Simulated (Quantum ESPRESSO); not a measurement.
# Infrared spectrum of HgS from first principles

HgS, trigonal, space group P3₂21 (No. 154), with a = 4.047 Å and c = 9.300 Å. The modes were computed with LDA in Quantum ESPRESSO, at the computed lattice constants. Each line is drawn with a width of 8 cm⁻¹, chosen for the plot; the lines are those of transverse modes, and the longitudinal ones of polar modes lie higher.

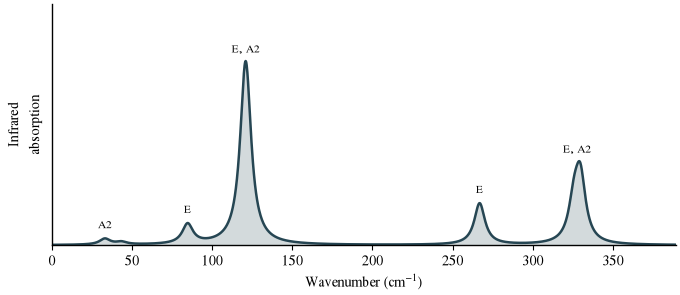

## Read from the plot

1. At which wavenumber is the strongest infrared line?
2. How many lines does the infrared spectrum show, counting those above 3 % of the strongest?

## Answers

1. 120.6 cm⁻¹.
2. Seven, although there are 15 optical modes at the zone centre.

| frequency (cm⁻¹) | modes | symmetry | infrared (strongest = 100) |
| --- | --- | --- | --- |
| 33.2 | 1 | A2 | 5.3 |
| 41.6 | 1 | A1 | 0 |
| 43.5 | 2 | E | 2.3 |
| 84.8 | 2 | E | 17 |
| 120.6 | 2 | E | 100 |
| 121.6 | 1 | A2 | 64 |
| 239.1 | 1 | A1 | 0 |
| 266.9 | 2 | E | 36 |
| 325.8 | 2 | E | 32 |
| 329.7 | 1 | A2 | 56 |

Wall times in the study that this comes from, which may hold more runs than are used here (LDA, HgS, 6 atoms, k-mesh 6×6×2, cutoff 40 Ry), on shared hosts:

| program | run | hardware | wall time |
| --- | --- | --- | --- |
| Quantum ESPRESSO's pw.x | SCF | 4 MPI ranks of Arm Neoverse V1 | 22 s |
| Quantum ESPRESSO's ph.x | phonons by linear response | 4 MPI ranks of Arm Neoverse V1 | 22 min |
| Quantum ESPRESSO's dynmat.x | zone-centre modes, IR and Raman | 1 thread of Arm Neoverse V1 | 0.47 s |

Each time is that of one step. Some steps read the files of earlier runs, which need not all be listed here.

[This study's Quantum ESPRESSO runs used version 7.5.]
